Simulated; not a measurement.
# Direct or indirect: TiSeS sheet (P3m1)

```
CELL_PARAMETERS angstrom
3.42069 0.00000 0.00000
5.13103 2.96240 0.00000
0.00000 0.00000 30.04076
ATOMIC_POSITIONS crystal
Se 0.00000 0.33333 0.36991
Ti 0.00000 0.00000 0.31318
S 0.00000 0.33333 0.26615
```

Method: PBE, independent particles, without spin-orbit coupling, line width 0.1 eV (Gaussian). The band structure gives a fundamental gap of 0.57 eV. The spectrum of vertical transitions near the edge:

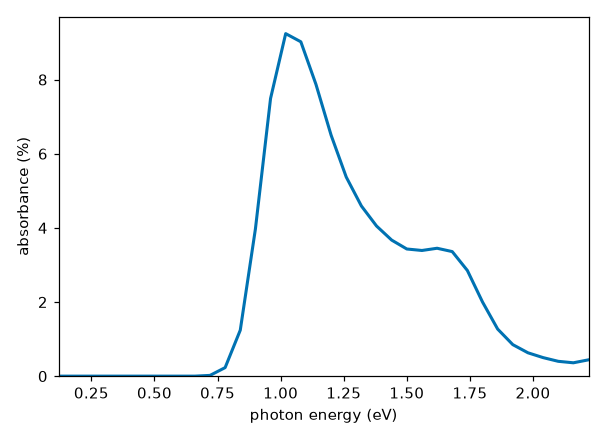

Task: Is the gap direct or indirect, and about where do vertical transitions set in?

Result: Indirect, by the band path, whose least direct gap is 0.94 eV. The curves fit this: they stay near zero above 0.57 eV and rise only from about 0.9 eV, though a forbidden direct transition would look alike. Lines are broadened by 0.1 eV, which spreads the edge, and phonons, which would give weak absorption from the fundamental gap up, are left out.

Note: cells built here by substitution need not match a known phase.

Run times and hardware (PBE, TiSeS, 3 atoms, k-mesh 15×15×1, cutoff 420 eV), all on 4 threads of Intel Xeon Platinum 8375C at 2.90GHz (Ice Lake), shared host:

| run | dense mesh | wall time |
| --- | --- | --- |
| cell relaxation | – | 21 s |
| SCF and bands | – | 9.3 s |
| SCF and optical response | 27×27×1 | 56 s |

[Logs are printed without paths, hosts, clocks, repeated set-up lines and the standing remarks that a program may print on its own settings, such as how far it seeks lower states.]
